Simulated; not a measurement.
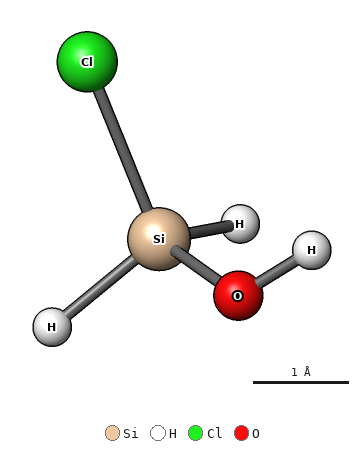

*The structure as given in the input (ball-and-stick view, seen at a tilt).*

# Run report: SiH$_{3}$ClO, single-point calculation

System: SiH$_{3}$ClO.
Method: RKS r2SCAN0-D4/def2-TZVPP.

The geometry comes from this level: PBE0-D4/def2-TZVP.

### The input
```yaml
crystal:
  periodic: [false, false, false]
  atoms:
    - {symbol: Si, position_ang: [-0.843461, 0.950387, -0.522131]}
    - {symbol: H, position_ang: [-1.443399, 1.739963, -1.622035]}
    - {symbol: H, position_ang: [-1.727104, -0.130703, -0.049402]}
    - {symbol: Cl, position_ang: [-0.540192, 2.272858, 1.021567]}
    - {symbol: O, position_ang: [0.552047, 0.232817, -0.972763]}
    - {symbol: H, position_ang: [1.264459, 0.781810, -1.304052]}
basis:
  gaussian: {orbitals: def2-TZVPP}
hamiltonian: {xc: {name: r2SCAN0}, dispersion: d4}
```

Launch command:
```bash
dft run in.yaml --threads 4 --pin off --events-out ev --progress --plain --max-ram 9574MiB
```

### The program's output
```
Functional definition: r2SCAN0
  name "r2SCAN0"
  cite "Bursch, Neugebauer, Ehlert & Grimme, J. Chem. Phys. 156, 134105 (2022) doi:10.1063/5.0086040"
  cite "Furness, Kaplan, Ning, Perdew & Sun, J. Phys. Chem. Lett. 11, 8208 (2020) doi:10.1021/acs.jpclett.0c02405"
  cite "Furness, Kaplan, Ning, Perdew & Sun, J. Phys. Chem. Lett. 11, 9248 (2020) doi:10.1021/acs.jpclett.0c03077"
  parent r2scan
  parameter a = 0.25
  parameter k0 = 0.174
  parameter k1 = 0.065
  parameter a1 = 4.9479
  exchange = (1 - a)*r2scan_x(k0 = k0, k1 = k1, a1 = a1) + a*exact_x
  correlation = r2scan_c
944 factors; their error is unknown
mean field evaluation 1: about -22493.6947 eV, gradient 4.9e1 eV
mean field evaluation 2: about -22488.4641 eV, gradient 7.2e1 eV
mean field evaluation 4: about -22497.3723 eV, gradient 1.6e0 eV
mean field evaluation 8: about -22497.3746 eV, gradient 4.0e-2 eV
mean field evaluation 16: about -22497.4275 eV, gradient 7.2e-5 eV
mean field -22497.42751008 eV, -826.7652116914 hartree, gradient 7.2e-5 eV, S^2 0.000000; 0 other end points of the search recorded, 0 dependent functions left out
reference -22497.42751783 eV, -826.7652119760 hartree; 21, 21 occupied and 136, 136 virtual orbitals, 944 factors
Total energy: -22497.45612030 eV, -826.7662630976 hartree
```

### Summary

```json
{"quantity": "outcome", "value": "converged"}
{"quantity": "total energy", "value": "−22497.4561 eV"}
{"quantity": "mean-field energy", "value": "−22497.4275 eV"}
{"quantity": "dispersion energy", "value": "−0.0286 eV"}
{"quantity": "SCF solution under orbital rotations", "value": "stable"}
{"quantity": "hardware", "value": "4 threads of Arm Neoverse V2, 23 GiB of memory available, shared host"}
{"quantity": "wall time", "value": "1.7 s (CPU time 5.7 s)"}
{"quantity": "peak memory", "value": "0.46 GiB"}
```
